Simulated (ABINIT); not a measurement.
# A GW chain in ABINIT: TePb (Fm-3m), part 2 of 3

How does a plane-wave GW calculation on TePb (Fm-3m) run from the first input to the gap?

ABINIT 10.8.3; PBE and many-body steps on it, plane waves. Known limits of the many-body steps: not at the basis limit; model gap, bands may invert with spin-orbit coupling; mesh may overstate the screening; no spin-orbit coupling; coarse k mesh.

So far. Step 2 (Ground state): The gap is direct, at (0.500, 0.000, 0.000).

**3. Bands along the symmetry lines**

Level of this step: DFT, PBE, plane waves, norm-conserving pseudopotentials (ABINIT).

Levels along a band path, at the cheap level, show where the edges lie and whether the meshes to come will hold them.

File run.abi:

```
acell 3*1.0 Angstrom
rprim 
  -0.000000000000 3.231000000000 3.231000000000
  3.231000000000 0.000000000000 3.231000000000
  3.231000000000 3.231000000000 0.000000000000
ntypat 2
znucl 52 82
natom 2
typat 1 2
xred 
  0.500000000000 0.500000000000 0.500000000000
  0.000000000000 -0.000000000000 -0.000000000000
pp_dirpath "pseudos"
pseudos "Te.upf, Pb.upf"
ecut 39
iscf -2
irdden 1
kptopt 0
nkpt 50
kpt 
  0.00000000 0.00000000 0.00000000
  0.06250000 0.00000000 0.06250000
  0.12500000 0.00000000 0.12500000
  0.18750000 0.00000000 0.18750000
  0.25000000 0.00000000 0.25000000
  0.31250000 0.00000000 0.31250000
  0.37500000 0.00000000 0.37500000
  0.43750000 0.00000000 0.43750000
  0.50000000 0.00000000 0.50000000
  0.51562500 0.03125000 0.51562500
  0.53125000 0.06250000 0.53125000
  0.54687500 0.09375000 0.54687500
  0.56250000 0.12500000 0.56250000
  0.57812500 0.15625000 0.57812500
  0.59375000 0.18750000 0.59375000
  0.60937500 0.21875000 0.60937500
  0.62500000 0.25000000 0.62500000
  0.37500000 0.37500000 0.75000000
  0.32812500 0.32812500 0.65625000
  0.28125000 0.28125000 0.56250000
  0.23437500 0.23437500 0.46875000
  0.18750000 0.18750000 0.37500000
  0.14062500 0.14062500 0.28125000
  0.09375000 0.09375000 0.18750000
  0.04687500 0.04687500 0.09375000
  0.00000000 0.00000000 0.00000000
  0.06250000 0.06250000 0.06250000
  0.12500000 0.12500000 0.12500000
  0.18750000 0.18750000 0.18750000
  0.25000000 0.25000000 0.25000000
  0.31250000 0.31250000 0.31250000
  0.37500000 0.37500000 0.37500000
  0.43750000 0.43750000 0.43750000
  0.50000000 0.50000000 0.50000000
  0.50000000 0.46875000 0.53125000
  0.50000000 0.43750000 0.56250000
  0.50000000 0.40625000 0.59375000
  0.50000000 0.37500000 0.62500000
  0.50000000 0.34375000 0.65625000
  0.50000000 0.31250000 0.68750000
  0.50000000 0.28125000 0.71875000
  0.50000000 0.25000000 0.75000000
  0.50000000 0.21875000 0.71875000
  0.50000000 0.18750000 0.68750000
  0.50000000 0.15625000 0.65625000
  0.50000000 0.12500000 0.62500000
  0.50000000 0.09375000 0.59375000
  0.50000000 0.06250000 0.56250000
  0.50000000 0.03125000 0.53125000
  0.50000000 0.00000000 0.50000000
istwfk *1
nband 30
nbdbuf 2
tolwfr 1e-08
nstep 40
prtwf 0
prtvol 0
indata_prefix "in"
outdata_prefix "out"
tmpdata_prefix "tmp"
```

Launch:

```console
$ OMP_NUM_THREADS=1 mpirun -n 8 abinit run.abi > log
```

Numbers of over 12 decimals in the logs are rounded to 6 here.

The log of the run:

```text
.Version 10.8.3 of ABINIT. v10.8.2 released Aug 2026.

 Symmetries : space group Fm -3 m (#225); Bravais cF (face-center cubic)
[... echo of the input left out ...]
== DATASET  1 ==================================================================
-   mpi_nproc: 8, omp_nthreads: 1 (-1 if OMP is not activated)

--- !DatasetInfo
iteration_state: {dtset: 1, }
dimensions: {natom: 2, nkpt: 50, mband: 30, nsppol: 1, nspinor: 1, nspden: 1, mpw: 5346, }
cutoff_energies: {ecut:  39.0, pawecutdg:  -1.0, }
electrons: {nelect:   4.60000000E+01, charge:   0.00000000E+00, occopt:   1.00000000E+00, tsmear:   1.00000000E-02, }

 Real(R)+Recip(G) space primitive vectors, cartesian coordinates (Bohr,Bohr^-1):
 R(1)=  0.0000000  6.1057051  6.1057051  G(1)= -0.0818906  0.0818906  0.0818906
 R(2)=  6.1057051  0.0000000  6.1057051  G(2)=  0.0818906 -0.0818906  0.0818906
 R(3)=  6.1057051  6.1057051  0.0000000  G(3)=  0.0818906  0.0818906 -0.0818906
 Unit cell volume ucvol=  4.5523692E+02 bohr^3
 Angles (23,13,12)=  6.00000000E+01  6.00000000E+01  6.00000000E+01 degrees

 getcut: wavevector=  0.0000  0.0000  0.0000  ngfft=  50  50  50
         ecut(hartree)=     39.000   => boxcut(ratio)=   2.06061

--- Pseudopotential description ------------------------------------------------
- Te Generated using ONCVPSP code by D. R. Hamann
- 52.00000  24.00000  220131                  znucl, zion, pspdat
12 -101130 3 -1 1294                          pspcod,pspxc,lmax,lloc,mmax
     nproj     2     2     2     2
  pspatm : epsatm=   28.89495404
         --- l  ekb(1:nproj) -->
             0    9.158100   -0.350391
             1    3.254928   -0.666646
             2   -3.247931   -0.911641
[...]
pspatm: atomic psp has been read  and splines computed

- Pb Generated using ONCVPSP code by D. R. Hamann
- 82.00000  22.00000  220131                  znucl, zion, pspdat
12 -101130 3 -1 1692                          pspcod,pspxc,lmax,lloc,mmax
     nproj     2     2     2     1
  pspatm : epsatm=   27.21822286
         --- l  ekb(1:nproj) -->
[...]
3    9.337611
 pspatm: atomic psp has been read  and splines computed

--------------------------------------------------------------------------------

================================================================================
 prteigrs : about to open file out_EIG
 Non-SCF case, kpt    1 (  0.00000  0.00000  0.00000), residuals and eigenvalues=
  6.48E-09  9.54E-09  2.45E-09  2.46E-09  3.20E-09  1.63E-09  3.22E-09  7.98E-09
  1.41E-09  1.98E-09  3.06E-09  8.02E-09  8.71E-09  2.05E-09  5.22E-09  1.61E-09
  2.10E-09  2.48E-09  6.54E-09  6.72E-09  2.81E-09  4.07E-09  5.17E-09  8.13E-09
  9.46E-09  2.94E-09  4.43E-09  3.19E-09  9.13E-09  9.68E-06
 -5.5753E+00 -4.8660E+00 -3.7382E+00 -3.7382E+00 -3.7382E+00 -2.7230E+00
 -2.7230E+00 -2.7230E+00 -1.0629E+00 -1.0629E+00 -1.0627E+00 -1.0627E+00
[...]
Non-SCF case, kpt    2 (  0.06250  0.00000  0.06250), residuals and eigenvalues=
[...]
Non-SCF case, kpt    3 (  0.12500  0.00000  0.12500), residuals and eigenvalues=
[...]
Non-SCF case, kpt   49 (  0.50000  0.03125  0.53125), residuals and eigenvalues=
[...]
Non-SCF case, kpt   50 (  0.50000  0.00000  0.50000), residuals and eigenvalues=
[...]
--- !ResultsGS
iteration_state: {dtset: 1, }
comment   : Summary of ground state results
lattice_vectors:
- [ -0.0000000,   6.1057051,   6.1057051, ]
- [  6.1057051,   0.0000000,   6.1057051, ]
- [  6.1057051,   6.1057051,   0.0000000, ]
lattice_lengths: [   8.63477,    8.63477,    8.63477, ]
lattice_angles: [ 60.000,  60.000,  60.000, ] # degrees, (23, 13, 12)
lattice_volume:   4.5523692E+02
convergence: {deltae:  0.000E+00, res2:  0.000E+00, residm:  9.944E-09, diffor:  0.000E+00, }
etotal    :  -4.90302971E+02
entropy   :   0.00000000E+00
fermie    :   2.65657788E-01
cartesian_stress_tensor: null
pressure_GPa: null
xred      :
- [  5.0000E-01,   5.0000E-01,   5.0000E-01, Te]
- [  0.0000E+00,   0.0000E+00,   0.0000E+00, Pb]
cartesian_forces: null
force_length_stats: {min: null, max: null, mean: null, }

 Integrated electronic density in atomic spheres:
 ------------------------------------------------
 Atom  Sphere_radius  Integrated_density
[...]
================================================================================

 ----iterations are completed or convergence reached----

 Mean square residual over all n,k,spin=   49.649E-10; max=  99.437E-10
 reduced coordinates (array xred) for    2 atoms
       0.500000000000      0.500000000000      0.500000000000
       0.000000000000      0.000000000000      0.000000000000

 cartesian coordinates (angstrom) at end:
    1      3.231000     3.231000     3.231000
    2      0.000000     0.000000     0.000000
 length scales=  1.889726125908  1.889726125908  1.889726125908 bohr
              =  1.000000000000  1.000000000000  1.000000000000 angstroms
 prteigrs : about to open file out_EIG
 Eigenvalues (hartree) for nkpt=  50  k points:
 kpt#   1, nband= 30, wtk=  1.00000, kpt=  0.0000  0.0000  0.0000 (reduced coord)
[...]
kpt#   2, nband= 30, wtk=  1.00000, kpt=  0.0625  0.0000  0.0625 (reduced coord)
[...]
kpt#   3, nband= 30, wtk=  1.00000, kpt=  0.1250  0.0000  0.1250 (reduced coord)
[...]
kpt#  49, nband= 30, wtk=  1.00000, kpt=  0.5000  0.0313  0.5313 (reduced coord)
[...]
0.46095    0.46749    0.51096    0.64633    0.66028    0.67330
 kpt#  50, nband= 30, wtk=  1.00000, kpt=  0.5000  0.0000  0.5000 (reduced coord)
[...]
-1.06325   -1.06324   -1.06309   -1.06309   -1.06303   -0.35139   -0.34914   -0.34868
  -0.34784   -0.34784   -0.11435   -0.00237    0.10055    0.16288    0.16288    0.38714
   0.46679    0.46679    0.51198    0.64323    0.66970    0.67129

== END DATASET(S) ==============================================================
================================================================================

 -outvars: echo values of variables after computation  --------
            nband          30
             nkpt          50
          spgroup         225
 [... the other variables as echoed above ...]

 Calculation completed.
```

Elapsed: 43 s, on 8 MPI ranks of Arm Neoverse N1, shared host; peak memory 0.65 GiB.

Numbers from this step:

```
gap                        : 0.7388 eV
k of the valence top       : 0.5, 0.5, 0.5
k of the conduction bottom : 0.5, 0.5, 0.5
least direct gap           : 0.7388 eV
```

The gap is 0.739 eV, as in the run before at this level.

The electronic bands at the labelled points (eV, zero at the top of the highest filled band):

```
    point  band 20  band 21  band 22  band 23  band 24  band 25  band 26  band 27
        Γ    -5.60    -1.35    -1.35    -1.35     4.08     4.08     4.08     5.83
        X    -7.29    -4.49    -2.80    -2.80     3.31     5.47     5.47     6.70
        U    -7.96    -4.11    -2.30    -2.08     3.58     3.79     5.14     5.94
jump to K    -7.96    -4.11    -2.30    -2.08     3.58     3.79     5.14     5.94
        Γ    -5.60    -1.35    -1.35    -1.35     4.08     4.08     4.08     5.83
        L    -8.58    -0.89    -0.89     0.00     0.74     1.28     1.28     8.39
        W    -7.98    -3.78    -3.78    -0.36     1.68     5.23     5.23     6.86
        X    -7.29    -4.49    -2.80    -2.80     3.31     5.47     5.47     6.70
```

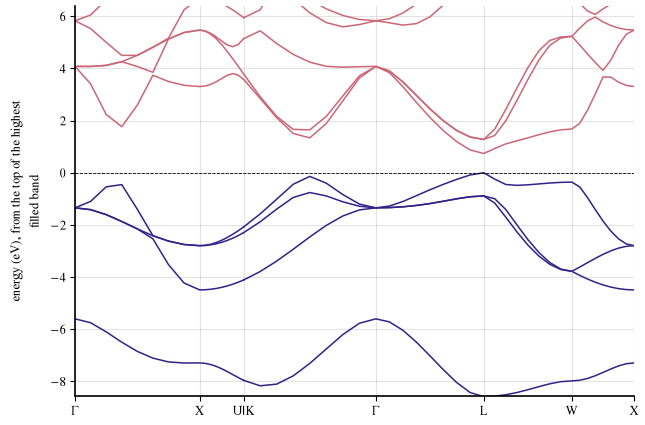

Electronic bands along the path; lines of filled and empty bands in two colours.

**4. Empty states on the mesh, 4×4×4 mesh, 277 bands**

The sums over transitions need many empty states on a uniform mesh; this step solves for them.

File run.abi:

```
acell 3*1.0 Angstrom
rprim 
  -0.000000000000 3.231000000000 3.231000000000
  3.231000000000 0.000000000000 3.231000000000
  3.231000000000 3.231000000000 0.000000000000
ntypat 2
znucl 52 82
natom 2
typat 1 2
xred 
  0.500000000000 0.500000000000 0.500000000000
  0.000000000000 -0.000000000000 -0.000000000000
pp_dirpath "pseudos"
pseudos "Te.upf, Pb.upf"
ecut 39
ngkpt 4 4 4
nshiftk 1
shiftk 0 0 0
kptopt 1
chksymbreak 0
irdden 1
istwfk *1
nband 277
prtvol 0
optdriver 6
gwr_task "HDIAGO"
paral_kgb 0
occopt 1
indata_prefix "in"
outdata_prefix "out"
tmpdata_prefix "tmp"
```

The log of the run:

```text
[banner, memory and clock lines left out]
.Version 10.8.3 of ABINIT. v10.8.2 released Aug 2026.

 Symmetries : space group Fm -3 m (#225); Bravais cF (face-center cubic)
[... echo of the input left out ...]
== DATASET  1 ==================================================================
-   mpi_nproc: 8, omp_nthreads: 1 (-1 if OMP is not activated)

--- !DatasetInfo
iteration_state: {dtset: 1, }
dimensions: {natom: 2, nkpt: 8, mband: 277, nsppol: 1, nspinor: 1, nspden: 1, mpw: 5346, }
cutoff_energies: {ecut:  39.0, pawecutdg:  -1.0, }
electrons: {nelect:   4.60000000E+01, charge:   0.00000000E+00, occopt:   1.00000000E+00, tsmear:   1.00000000E-02, }

.Using double precision arithmetic; gwpc =  8

- Reading GS density from: in_DEN

--- Pseudopotential description ------------------------------------------------
- Te Generated using ONCVPSP code by D. R. Hamann
- 52.00000  24.00000  220131                  znucl, zion, pspdat
12 -101130 3 -1 1294                          pspcod,pspxc,lmax,lloc,mmax
     nproj     2     2     2     2
  pspatm : epsatm=   28.89495404
         --- l  ekb(1:nproj) -->
             0    9.158100   -0.350391
             1    3.254928   -0.666646
             2   -3.247931   -0.911641
             3  -10.500497   -3.450012
 pspatm: atomic psp has been read  and splines computed

- Pb Generated using ONCVPSP code by D. R. Hamann
- 82.00000  22.00000  220131                  znucl, zion, pspdat
12 -101130 3 -1 1692                          pspcod,pspxc,lmax,lloc,mmax
     nproj     2     2     2     1
  pspatm : epsatm=   27.21822286
         --- l  ekb(1:nproj) -->
             0   15.655587    1.914583
             1    7.187683    1.168328
             2    3.424574    0.432546
             3    9.337611
 pspatm: atomic psp has been read  and splines computed

   2.58120614E+03                                ecore*ucvol(ha*bohr**3)

 Total charge density [el/Bohr^3]
)     Maximum=    4.2346E+00  at reduced coord.    0.4800    0.4800    0.5800
)     Minimum=    2.5660E-03  at reduced coord.    0.2600    0.2400    0.2400
   Integrated=    4.6000E+01

 === KS gaps after direct diagonalization ===
 Direct band gap semiconductor
 Fundamental gap:     0.739 (eV)
   VBM:     7.229 (eV) at k: [ 5.0000E-01,  0.0000E+00,  0.0000E+00]
   CBM:     7.968 (eV) at k: [ 5.0000E-01,  0.0000E+00,  0.0000E+00]
 Direct gap:         0.739 (eV) at k: [ 5.0000E-01,  0.0000E+00,  0.0000E+00]

== END DATASET(S) ==============================================================

 -outvars: echo values of variables after computation  --------
           etotal      0.0000000000E+00
            nband         277
             nkpt           8
          spgroup         225
 [... the other variables as echoed above ...]

 Calculation completed.
```

It took 2.9 min on 8 MPI ranks; peak memory 12 GiB; 24 min of CPU time.

Numbers from this step:

* gap: 0.7389 eV
* k of the valence top: 0.5, 0, 0
* k of the conduction bottom: 0.5, 0, 0
* least direct gap: 0.7389 eV
* k points computed: 8
* lowest point of the top converged band, above the valence top: 123.1187 eV

On this mesh the gap is 0.739 eV.

**5. Screening, 4×4×4 mesh, 269 bands, screening to 195.9 eV**

The RPA dielectric matrix is built and inverted for each q.

This step: RPA screening on PBE, plane waves, norm-conserving pseudopotentials.

Edit run.abi of step 4 so:

```diff
@@ -20,10 +20,11 @@
 chksymbreak 0
-irdden 1
 istwfk *1
-nband 277
-prtvol 0
-optdriver 6
-gwr_task "HDIAGO"
-paral_kgb 0
 occopt 1
+irdwfk 1
+optdriver 3
+nband 269
+ecuteps 7.2
+inclvkb 2
+awtr 1
+symchi 1
 indata_prefix "in"
```

The log of the run:

```text
.Version 10.8.3 of ABINIT. v10.8.2 released Aug 2026.

 Symmetries : space group Fm -3 m (#225); Bravais cF (face-center cubic)
[... echo of the input left out ...]
== DATASET  1 ==================================================================
-   mpi_nproc: 8, omp_nthreads: 1 (-1 if OMP is not activated)

--- !DatasetInfo
iteration_state: {dtset: 1, }
dimensions: {natom: 2, nkpt: 8, mband: 269, nsppol: 1, nspinor: 1, nspden: 1, mpw: 5346, }
cutoff_energies: {ecut:  39.0, pawecutdg:  -1.0, }
electrons: {nelect:   4.60000000E+01, charge:   0.00000000E+00, occopt:   1.00000000E+00, tsmear:   1.00000000E-02, }

 SCREENING: Calculation of the susceptibility and dielectric matrices

 Based on a program developped by R.W. Godby, V. Olevano, G. Onida, and L. Reining.
 Incorporated in ABINIT by V. Olevano, G.-M. Rignanese, and M. Torrent.
.Using double precision arithmetic ; gwpc =  8

[... cell and pseudopotentials left out ...]
--------------------------------------------------------------------------------

 ==== K-mesh for the wavefunctions ====
 Number of points in the irreducible wedge :     8
[... list of points left out ...]
 Together with 48 symmetry operations and time-reversal symmetry
 yields    64 points in the full Brillouin Zone.

 ==== Q-mesh for the screening function ====
 Number of points in the irreducible wedge :     8
[... list of points left out ...]
 Together with 48 symmetry operations and time-reversal symmetry
 yields    64 points in the full Brillouin Zone.

 setmesh: FFT mesh size selected  =    36x   36x   36
          total number of points  =        46656

 vcoul_init : cutoff-mode = AUXILIARY_FUNCTION
 q-points for optical limit:   1
     1)      0.000010    0.000020    0.000030

- screening: taking advantage of time-reversal symmetry
- Maximum band index for partially occupied states nbvw = 23
- Remaining bands to be divided among processors   nbcw = 246
- Number of bands treated by each node ~30

 Number of electrons calculated from density =   46.0000; Expected =   46.0000
 average of density, n =  0.101046
 r_s =    1.3319
 omega_plasma =   30.6631 [eV]

 calculating chi0 at frequencies [eV] :
  1    0.000000E+00    0.000000E+00
  2    0.000000E+00    3.066308E+01

--------------------------------------------------------------------------------
  q-point number  1        q = ( 0.000000, 0.000000, 0.000000) [r.l.u.]
--------------------------------------------------------------------------------
[... chi0 elements left out ...]
 For q-point:  0.000010 0.000020 0.000030
  dielectric constant =  38.5559
  dielectric constant without local fields =  41.2420

  Average fulfillment of the sum rule on Im[epsilon] for q-point    1 :     80.34  [%]
[... wings left out ...]
  q-point number  2        q = ( 0.250000, 0.000000, 0.000000) [r.l.u.]
--------------------------------------------------------------------------------
[... chi0 elements left out ...]
  Average fulfillment of the sum rule on Im[epsilon] for q-point    2 :     87.14  [%]

 [... 6 further q-points ...]
```

It took 5.4 min on 8 MPI ranks; peak memory 3.8 GiB.

Numbers from this step:

```
ε∞ with local fields, on this mesh, along the program's q direction : 38.56
the same without local fields                                       : 41.24
plasma frequency                                                    : 30.66 eV
plane waves in the screening matrix                                 : 411
```

Local fields lower ε∞ by 7 %.

[end of part 2 of 3]

[Paths, hosts, dates, memory and timing lines, banners, echoed tables and standing remarks are left out of the program output.]

[Logs are printed without paths, hosts, clocks, repeated set-up lines and the standing remarks that a program may print on its own settings, such as how far it seeks lower states.]

[Runs of the session that timed out or met a known fault of the program may be left out.]

[Hosts, paths, dates, database ids (printed as entryN), source tags and the programs' standing remarks are cut or masked in the printed files.]

[G0W0 gaps are taken among the corrected bands and points alone; a level outside them can change the order at an edge.]

[Where the unnamed code stands beside ABINIT at settings called matched, ABINIT's density can come from a denser mesh and the files from another edition; pairs whose starting gaps differed by over 0.03 eV were left out, so agreement reads better than it is.]
